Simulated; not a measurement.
# CsI: optics and band edges

Aim: levels on a fine mesh, and what follows from them: optical spectra of independent particles, band edges or the Fermi surface. Runs: cell and atoms relaxed (PAW); reference run (PAW); unstrained (PAW); all lengths changed by -0.5 % (PAW); all lengths changed by +0.5 % (PAW); z strained by -0.5 %, x and y held (PAW); z strained by +0.5 %, x and y held (PAW); equal xy, yz and zx engineering shears of -0.5 % (PAW); equal xy, yz and zx engineering shears of +0.5 % (PAW); atom 1 moved by (0.010, 0.010, 0.010) Å (PAW); atom 1 moved by (-0.010, -0.010, -0.010) Å (PAW).

Computed with an electronic-structure code (DFT PBEsol, frozen-core PAW, scalar-relativistic unless said, unless a step's input says otherwise).

**1. Starting point**

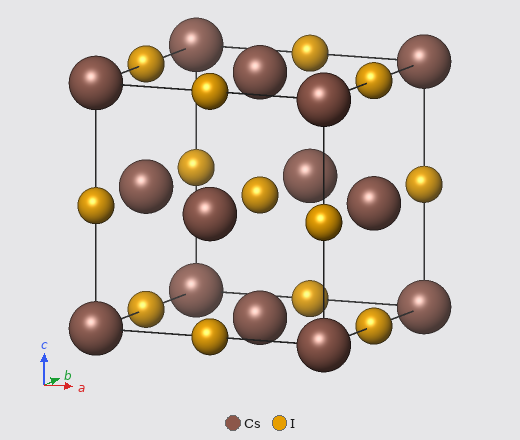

Start, viewed slightly off an axis; caesium brown, iodine amber. Atoms on the faces are drawn again on the opposite ones. The cell drawn here is the conventional one.

Structure file:

```
CELL_PARAMETERS angstrom
0.00000 3.90508 3.90508
3.90508 0.00000 3.90508
3.90508 3.90508 0.00000
ATOMIC_POSITIONS crystal
Cs 0.00000 0.00000 0.00000
I 0.50000 0.50000 0.50000
```

Cartesian axes are those of the input's lattice vectors. The structure goes back to a database entry.

**2. Cell and atoms relaxed, PAW**

Input file input.yaml:

```yaml
crystal:
  lattice:
    - [0.0, 3.905081252, 3.905081252]
    - [3.905081252, 0.0, 3.905081252]
    - [3.905081252, 3.905081252, 0.0]
  atoms:
    - { symbol: Cs, position: [0.0, 0.0, 0.0] }
    - { symbol: I, position: [0.5, 0.5, 0.5] }
kpoints:
  mp_grid: { grid: [10, 10, 10] }
scf:
  occupations: { method: fermi_dirac, width: 0.08 }
hamiltonian:
  xc: pbesol
  pseudopotentials: { kind: paw }
relax:
  f_tol: 0.002
  max_steps: 80
  cell: {}
output:
  forces: true
  stress: true
  write_density: true
  write_potential: true
  elf: true
  volumetric_format: npy
```

The run is started by

```bash
$ dft run input.yaml --threads 1 --pin off --max-ram 3072MiB --backend cpu --events-out ev --progress --plain --runs-dir out
```

The log of the run:

```text
Engine: dft
Pseudopotentials: kind: paw
Pseudopotential: Cs, paw, valence charge 9, recommended cutoff 420 eV (normal), Cs.paw
Pseudopotential: I, paw, valence charge 17, recommended cutoff 420 eV (normal), I.paw
Functional definition: PBEsol
  exchange = pbesol_x
  correlation = pbesol_c
Crystal: 2 atoms, lattice volume = 119.102 Å³
Basis set: ecut = 420 eV, 2277 PW (Γ), exchange–correlation on 80×80×80 points (8 copies of the dense FFT grid, shifted against one another)
Bands: 17, of which v1, the nominal top of the filled ones, is band 13 counted from 1 (12 counted from 0)
Symmetry: 48 space group operations
Space group: Fm-3m (ITA 225), of the structure as read, at distance tolerance 4.9e-5 Å
k-points: 47 of 1000
Non-local potential: Cs, projectors of the file, l = 0: 3, l = 1: 2, l = 2: 2, l = 3: 2
Non-local potential: I, projectors of the file, l = 0: 2, l = 1: 2, l = 2: 2, l = 3: 2
PAW form: soft (Blöchl's): semilocal exchange-correlation on the pseudo side does not see the compensation charge
PAW frozen core: Cs, regenerated for the run's functional, and the local potential with it (the file was generated under x = pbe(κ = 0.804, μ = 0.2195149727645171), c = pbe(β = 0.06672455060314922))
PAW frozen core: I, regenerated for the run's functional, and the local potential with it (the file was generated under x = pbe(κ = 0.804, μ = 0.2195149727645171), c = pbe(β = 0.06672455060314922))
PAW one-centre angular grid: Cs, 194 points (default); XC on 64 Gauss nodes
PAW one-centre angular grid: I, 590 points (default); XC on 64 Gauss nodes
Initial density: superposition of atomic densities (neutral atoms: chi_scale 0, normalization atom), corrected by the library's trained network
Initial wavefunctions: pseudopotential atomic-orbital guess
Functional: x = pbesol(κ = 0.804, μ = 0.12345679012345678), c = pbesol(β = 0.046)
SCF iter   1: F=—  HF=-13021.148970 eV  |F-HF|=—  |Δ(HF+E_count)|=         —  Δρ=1.30e-3  dr2=1.54e-3  ethr=1.77e-3  ⟨swp⟩=7.8  Hψ=4611  notcnv=0
preconditioner: auto → none  [insulator: Δε(μ)=3.794 eV  Ē_g=10.683 eV  σ=0.080 eV  W_gap=1.00  n_scr=14 (ndim 8)  ℏωp=12.7 eV  f_vac=0.193  D(μ)=0.00/eV (n_scr^D=0)  ε∞_Penn≈2.4]
SCF iter   2: F=—  HF=-13021.149478 eV  |F-HF|=—  |Δ(HF+E_count)|=   5.08e-4  Δρ=6.49e-4  dr2=2.58e-4  ethr=5.91e-6  ⟨swp⟩=2.6  Hψ=1921  notcnv=0
SCF iter   3: F=—  HF=-13021.149705 eV  |F-HF|=—  |Δ(HF+E_count)|=   2.27e-4  Δρ=1.48e-4  dr2=2.02e-5  ethr=9.91e-7  ⟨swp⟩=2.2  Hψ=972  notcnv=0
SCF iter   4: F=—  HF=-13021.149731 eV  |F-HF|=—  |Δ(HF+E_count)|=   2.59e-5  Δρ=8.08e-6  dr2=9.99e-8  ethr=7.77e-8  ⟨swp⟩=2.0  Hψ=1128  notcnv=0
iter 5 did not close the SCF: its close was put off for the readings that it lacked (scf_convergence_deferred on its scf_iter line)
SCF iter   5: F=-13021.149731 eV  HF=-13021.149731 eV  |F-HF|=4.34e-8  |Δ(HF+E_count)|=   4.45e-7  Δρ=2.88e-6  dr2=1.86e-8  ethr=3.84e-10  ⟨swp⟩=2.1  Hψ=1413  notcnv=0
SCF iter   6: F=-13021.149731 eV  HF=-13021.149731 eV  |F-HF|=8.68e-10  |Δ(HF+E_count)|=   5.72e-8  Δρ=7.00e-7  dr2=6.31e-10  ethr=7.16e-11  ⟨swp⟩=6.4  Hψ=4749  notcnv=0
SCF 1 converged in 6 iterations: F = -13021.149731 eV  dr2 = 6.31e-10
relax step   1: F+E_penalty+E_count = -13021.14973120 eV  Δ(F+E_penalty+E_count) = +0.000e0 eV  max|allowed force component| = 2.498e-28 eV/Å  Δτ_max = 0.0000 Å  P = -0.559 GPa  Ω = 119.102 Å³  (6 SCF iters, dr2 threshold 1.00e-7 eV, accepted)
Crystal: 2 atoms, lattice volume = 116.712 Å³
Initial density: handed on by an earlier stage of this run
Initial wavefunctions: those handed on with the density
iter 1 solved again at ethr=3.56e-6 eV; its pass at ethr=3.10e-3 eV (dr2=9.25e-4 eV) is discarded
SCF iter   1: F=—  HF=-13021.157456 eV  |F-HF|=—  |Δ(HF+E_count)|=         —  Δρ=5.14e-4  dr2=9.51e-4  ethr=3.56e-6  ⟨swp⟩=2.0  Hψ=5639  notcnv=0
preconditioner: auto → none  [insulator: Δε(μ)=3.790 eV  Ē_g=10.684 eV  σ=0.080 eV  W_gap=1.00  n_scr=14 (ndim 8)  ℏωp=12.9 eV  f_vac=0.178  D(μ)=0.00/eV (n_scr^D=0)  ε∞_Penn≈2.4]
SCF iter   2: F=—  HF=-13021.157095 eV  |F-HF|=—  |Δ(HF+E_count)|=   3.61e-4  Δρ=1.69e-4  dr2=4.06e-5  ethr=3.56e-6  ⟨swp⟩=2.0  Hψ=1128  notcnv=0
SCF iter   3: F=—  HF=-13021.157094 eV  |F-HF|=—  |Δ(HF+E_count)|=   1.49e-6  Δρ=6.90e-5  dr2=6.52e-6  ethr=1.56e-7  ⟨swp⟩=2.0  Hψ=1410  notcnv=0
SCF iter   4: F=—  HF=-13021.157100 eV  |F-HF|=—  |Δ(HF+E_count)|=   6.33e-6  Δρ=1.39e-5  dr2=3.90e-7  ethr=2.51e-8  ⟨swp⟩=2.3  Hψ=1121  notcnv=0
SCF iter   5: F=-13021.157100 eV  HF=-13021.157100 eV  |F-HF|=2.00e-8  |Δ(HF+E_count)|=   4.95e-7  Δρ=2.62e-6  dr2=8.65e-9  ethr=7.69e-10  ⟨swp⟩=9.1  Hψ=5105  notcnv=0
SCF 2 converged in 5 iterations: F = -13021.157100 eV  dr2 = 8.65e-9
relax step   2: F+E_penalty+E_count = -13021.15710042 eV  Δ(F+E_penalty+E_count) = -7.369e-3 eV  max|allowed force component| = 5.082e-29 eV/Å  Δτ_max = 0.0000 Å  P = -0.411 GPa  Ω = 116.712 Å³  energy of the carried Pulay correction = +1.071e-4 eV  (5 SCF iters, dr2 threshold 2.00e-7 eV, accepted)
Crystal: 2 atoms, lattice volume = 110.570 Å³
Basis set: ecut = 420 eV, 2109 PW (Γ), exchange–correlation on 80×80×80 points (8 copies of the dense FFT grid, shifted against one another)
iter 1 solved again at ethr=2.29e-5 eV; its pass at ethr=3.10e-3 eV (dr2=5.97e-3 eV) is discarded
SCF iter   1: F=—  HF=-13021.166601 eV  |F-HF|=—  |Δ(HF+E_count)|=         —  Δρ=1.36e-3  dr2=6.12e-3  ethr=2.29e-5  ⟨swp⟩=2.0  Hψ=5751  notcnv=0
preconditioner: auto → none  [insulator: Δε(μ)=3.843 eV  Ē_g=10.731 eV  σ=0.080 eV  W_gap=1.00  n_scr=14 (ndim 8)  ℏωp=13.2 eV  f_vac=0.152  D(μ)=0.00/eV (n_scr^D=0)  ε∞_Penn≈2.5]
SCF iter   2: F=—  HF=-13021.164258 eV  |F-HF|=—  |Δ(HF+E_count)|=   2.34e-3  Δρ=4.42e-4  dr2=2.56e-4  ethr=2.29e-5  ⟨swp⟩=2.0  Hψ=1227  notcnv=0
SCF iter   3: F=—  HF=-13021.164250 eV  |F-HF|=—  |Δ(HF+E_count)|=   8.07e-6  Δρ=1.84e-4  dr2=4.19e-5  ethr=9.85e-7  ⟨swp⟩=2.0  Hψ=1410  notcnv=0
SCF iter   4: F=—  HF=-13021.164289 eV  |F-HF|=—  |Δ(HF+E_count)|=   3.92e-5  Δρ=3.57e-5  dr2=2.38e-6  ethr=1.61e-7  ⟨swp⟩=2.3  Hψ=1115  notcnv=0
SCF iter   5: F=-13021.164292 eV  HF=-13021.164292 eV  |F-HF|=1.07e-7  |Δ(HF+E_count)|=   2.82e-6  Δρ=6.44e-6  dr2=5.42e-8  ethr=7.69e-10  ⟨swp⟩=9.8  Hψ=5281  notcnv=0
SCF 3 converged in 5 iterations: F = -13021.164292 eV  dr2 = 5.42e-8
relax step   3: F+E_penalty+E_count = -13021.16429179 eV  Δ(F+E_penalty+E_count) = -7.191e-3 eV  max|allowed force component| = 1.824e-29 eV/Å  Δτ_max = 0.0000 Å  P = +0.079 GPa  Ω = 110.570 Å³  energy of the carried Pulay correction = +3.925e-4 eV  (5 SCF iters, dr2 threshold 2.00e-7 eV, accepted)
Crystal: 2 atoms, lattice volume = 111.381 Å³
iter 1 solved again at ethr=4.75e-7 eV; its pass at ethr=3.10e-3 eV (dr2=1.24e-4 eV) is discarded
SCF iter   1: F=—  HF=-13021.164508 eV  |F-HF|=—  |Δ(HF+E_count)|=         —  Δρ=1.82e-4  dr2=1.13e-4  ethr=4.75e-7  ⟨swp⟩=2.6  Hψ=5217  notcnv=0
preconditioner: auto → none  [insulator: Δε(μ)=3.922 eV  Ē_g=10.752 eV  σ=0.080 eV  W_gap=1.00  n_scr=14 (ndim 8)  ℏωp=13.2 eV  f_vac=0.160  D(μ)=0.00/eV (n_scr^D=0)  ε∞_Penn≈2.5]
SCF iter   2: F=—  HF=-13021.164465 eV  |F-HF|=—  |Δ(HF+E_count)|=   4.36e-5  Δρ=5.94e-5  dr2=4.54e-6  ethr=4.37e-7  ⟨swp⟩=2.0  Hψ=1128  notcnv=0
SCF iter   3: F=—  HF=-13021.164463 eV  |F-HF|=—  |Δ(HF+E_count)|=   1.46e-6  Δρ=2.46e-5  dr2=7.40e-7  ethr=1.75e-8  ⟨swp⟩=2.0  Hψ=1410  notcnv=0
SCF iter   4: F=—  HF=-13021.164464 eV  |F-HF|=—  |Δ(HF+E_count)|=   5.42e-7  Δρ=5.03e-6  dr2=4.53e-8  ethr=2.85e-9  ⟨swp⟩=2.6  Hψ=1154  notcnv=0
SCF iter   5: F=-13021.164464 eV  HF=-13021.164464 eV  |F-HF|=1.76e-9  |Δ(HF+E_count)|=   4.14e-8  Δρ=8.90e-7  dr2=1.03e-9  ethr=6.06e-11  ⟨swp⟩=8.3  Hψ=4343  notcnv=0
SCF 4 converged in 5 iterations: F = -13021.164464 eV  dr2 = 1.03e-9
relax step   4: F+E_penalty+E_count = -13021.16446376 eV  Δ(F+E_penalty+E_count) = -1.720e-4 eV  max|allowed force component| = 1.933e-29 eV/Å  Δτ_max = 0.0000 Å  P = +0.004 GPa  Ω = 111.381 Å³  energy of the carried Pulay correction = +3.540e-4 eV  (5 SCF iters, dr2 threshold 1.57e-8 eV, accepted)
Initial wavefunctions: pseudopotential atomic-orbital guess (no wavefunctions were taken with the density)
iter 1 solved again at ethr=7.43e-7 eV; its pass at ethr=3.10e-3 eV (dr2=1.93e-4 eV) is discarded
SCF iter   1: F=—  HF=-13021.164084 eV  |F-HF|=—  |Δ(HF+E_count)|=         —  Δρ=3.00e-5  dr2=1.61e-7  ethr=7.43e-7  ⟨swp⟩=3.5  Hψ=6869  notcnv=0
eigensolver tolerance schedule: the retry pair's looser diagonalisation over-reported the residual by 1198.18 of it (diagonalisation noise at 0.40 of the residual, at the tolerance the schedule requests for it); recorded, not acted on — ethr = c·dr2/N_el stays at c = 1.0e-1
preconditioner: auto → none  [insulator: Δε(μ)=3.911 eV  Ē_g=10.749 eV  σ=0.080 eV  W_gap=1.00  n_scr=14 (ndim 8)  ℏωp=13.2 eV  f_vac=0.158  D(μ)=0.00/eV (n_scr^D=0)  ε∞_Penn≈2.5]
SCF iter   2: F=—  HF=-13021.164083 eV  |F-HF|=—  |Δ(HF+E_count)|=   4.67e-7  Δρ=1.37e-5  dr2=3.71e-8  ethr=6.19e-10  ⟨swp⟩=2.6  Hψ=1572  notcnv=0
SCF iter   3: F=—  HF=-13021.164083 eV  |F-HF|=—  |Δ(HF+E_count)|=   5.86e-8  Δρ=2.55e-6  dr2=5.46e-9  ethr=1.43e-10  ⟨swp⟩=3.0  Hψ=1387  notcnv=0
SCF iter   4: F=—  HF=-13021.164083 eV  |F-HF|=—  |Δ(HF+E_count)|=  3.91e-10  Δρ=8.31e-7  dr2=1.89e-10  ethr=2.10e-11  ⟨swp⟩=3.0  Hψ=1323  notcnv=0
SCF iter   5: F=-13021.164083 eV  HF=-13021.164083 eV  |F-HF|=1.82e-12  |Δ(HF+E_count)|=  3.86e-10  Δρ=6.55e-8  dr2=2.54e-12  ethr=1.00e-12  ⟨swp⟩=6.0  Hψ=4729  notcnv=0
SCF 5 converged in 5 iterations: F = -13021.164083 eV  dr2 = 2.54e-12
relax step   5: F+E_penalty+E_count = -13021.16408340 eV  Δ(F+E_penalty+E_count) = +3.804e-4 eV  max|allowed force component| = 1.302e-29 eV/Å  Δτ_max = 0.0000 Å  P = +0.005 GPa  Ω = 111.381 Å³  stress off target by 4.97e-3 GPa  SCF on the basis re-selected at this cell (its energy is not comparable with the rows above)  (5 SCF iters)
basis re-selected at this cell: Δ(F+E_penalty+E_count) = +3.804e-4 eV, ΔP = +0.001 GPa vs the last step (what re-selecting the basis moved, of the pressure what is left beyond the Pulay correction that the steps carried, after the strain that the cell walked since its last selection, with what the two solves' SCF thresholds leave and, on support functions, any second-order correction that the steps lacked; it is no measure of the basis error at this ecutwfc). This SCF's stress stands 4.97e-3 GPa from its target on what of the cell is left free (relax.cell.stress_tol is 5.00e-2 GPa) and its largest allowed force component is 1.30e-29 eV/Å (relax.f_tol is 2.00e-3 eV/Å): within both
SCF converged after 5 iterations
Free energy (F): -13021.164083 eV
Harris-Foulkes:  -13021.164083 eV  (|F-HF|=1.82e-12)
Internal energy: -13021.164083 eV  (E = F + TS)
E sigma→0 (E₀):  -13021.164083 eV
Fermi energy:    4.303232 eV
--- Per-component energies (eV) ---
  E_band       = -471.345346
  E_kinetic    = 332.132054
  E_local      = -2673.206659  (includes V_loc(G=0)·N_el)
  E_nonlocal   = -57.003144
  E_hartree    = 1310.981219
  E_xc         = -300.212117
  E_vxc        = -255.018697  (∫ρ·V_xc dr)
  E_paw        = -9720.902663  (= ΣΔE_a)
  E_vpaw       = -440.211383  (= ΣTr[D̂ρ^β])
  E_aug_tail   = 0.000007  (compensation charges beyond the density's cutoff)
  E_ewald      = -1913.509084
  E_core_change = 0.556302  (= ΣΔE_core)
  E_smearing   = -0.000000  (= −TS)
  E_closure    = 0.000000  (closes the sum)
  Σ components = -13021.164083   (vs F -13021.164083, Δ=0.00e0)
--- Forces (eV/Å), atoms counted from 1 ---
  atom   1  Cs    -0.00000000     0.00000000    -0.00000000
  atom   2  I      0.00000000    -0.00000000    -0.00000000
  max |Σ_I F_I| component: 2.45e-29 eV/Å
--- Stress (GPa, compression-positive) ---
        0.004969      -0.000000      -0.000000
       -0.000000       0.004969      -0.000000
       -0.000000      -0.000000       0.004969
  P = ⅓ Tr σ = 0.0050 GPa (0.050 kbar)
--- Band table (eV; the first three rows and the last of 47) ---
  k-point 0: bands = ["-40.3806", "-40.3806", "-40.3785", "-40.3785", "-40.3785", "-17.6491", "-8.1232", "-4.4363", "-4.4363", "-4.4363", "2.1568", "2.1568", "2.1568", "6.0682", "7.7687", "7.7687", "7.7687"]
  k-point 1: bands = ["-40.3806", "-40.3806", "-40.3785", "-40.3785", "-40.3785", "-17.6481", "-8.1285", "-4.4365", "-4.4365", "-4.4305", "2.0461", "2.1151", "2.1151", "6.2901", "7.7422", "7.8679", "7.8679"]
  k-point 2: bands = ["-40.3806", "-40.3806", "-40.3785", "-40.3785", "-40.3785", "-17.6453", "-8.1423", "-4.4372", "-4.4372", "-4.4157", "1.7916", "2.0107", "2.0107", "6.8499", "7.7557", "8.1579", "8.1579"]
  k-point 46: bands = ["-40.3806", "-40.3806", "-40.3785", "-40.3785", "-40.3785", "-17.6349", "-8.1131", "-4.6070", "-4.5672", "-4.4205", "1.7026", "1.9089", "1.9673", "7.3666", "8.3124", "8.8292", "9.2182"]
--- Relaxed structure (4 steps of the walk, 4 accepted, 1 SCFs on fresh bases) ---
  F+E_penalty+E_count = -13021.16408340 eV   max|allowed force component| = 1.302e-29 eV/Å   (the final SCF, on the basis selected at the relaxed cell)
  cell:  # Å, volume = 111.3808 Å³
    - [3.5667597304882817e-34, 3.818798762179008, 3.818798762179008]
    - [3.818798762179008, -1.9107638197972145e-34, 3.818798762179008]
    - [3.818798762179008, 3.818798762179008, 6.751367943586656e-34]
  atoms:
    - { symbol: Cs, position: [-3.904386209957384e-35, 2.8769161544961176e-35, 3.2879041767165084e-35] }
    - { symbol: I, position: [0.5, 0.5, 0.5] }
```

Wall time 17 s (1 thread of AMD EPYC 7B13 (Zen 3), shared host); peak memory 0.52 GiB.

Relaxation path:

| step | energy from step 1 (eV/cell) | largest force component (eV/Å) | pressure (GPa) | volume (Å³) |
| --- | --- | --- | --- | --- |
| 1 | 0.0000 | 0.0000 | -0.56 | 119.10 |
| 2 | -0.0074 | 0.0000 | -0.41 | 116.71 |
| 3 | -0.0146 | 0.0000 | 0.08 | 110.57 |
| 4 | -0.0147 | 0.0000 | 0.00 | 111.38 |
| 5 | -0.0144 | 0.0000 | 0.00 | 111.38 |

Step 1 is the start. Step 5 repeats the geometry before on a plane-wave basis chosen anew for that cell, so the energy can jump there without any move; the table keeps such jumps.

| input's cell | before | after | change |
| --- | --- | --- | --- |
| a (Å) | 5.523 | 5.401 | -2.2 % |
| b (Å) | 5.523 | 5.401 | -2.2 % |
| c (Å) | 5.523 | 5.401 | -2.2 % |
| volume (Å³/atom) | 59.55 | 55.69 | -6.5 % |

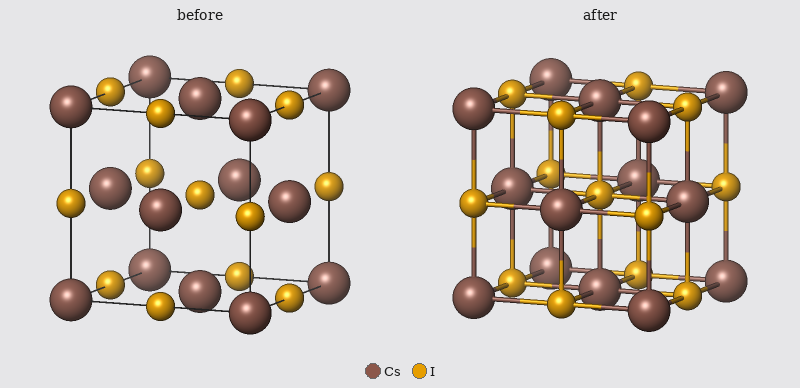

Before and after, at one scale.

(Continued in part 2 of 3.)
